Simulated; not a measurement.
# Magnetic order in a calculation of Ca₂CoSi₂O₇

Ca₂CoSi₂O₇ in the tetragonal space group P4̄2₁m. Collinear spins, PBEsol+U. Arrows show the moments; their direction in space is only a way to draw them. Other atoms are drawn small. Thin lines mark a cell that repeats in the calculation.

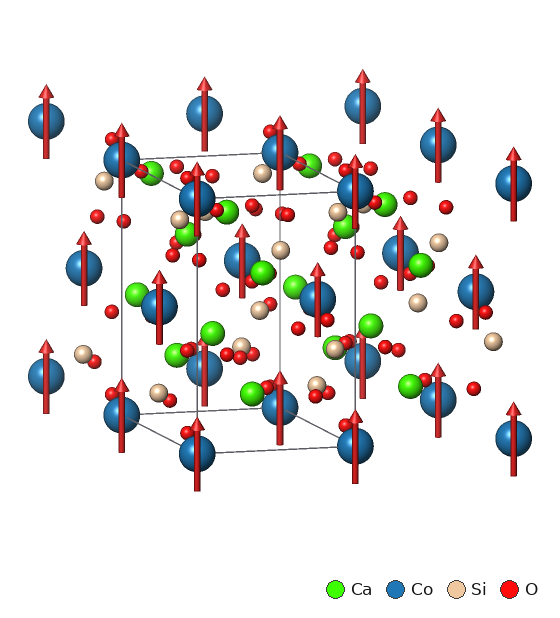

The Co atoms carry 2.43 μB each, as the program attributes them to the atoms. All Co moments point the same way: the order is ferromagnetic. One run doesn't tell whether another order has a lower energy.

Run time: 2.8 s on 1 × NVIDIA GB200 (shared by up to 2 runs) with 32 threads of Arm Neoverse V2, shared host (SCF, PBEsol+U, spin-polarised, Ca2CoSi2O7, 24 atoms, k-mesh 4×4×6, cutoff 420 eV).
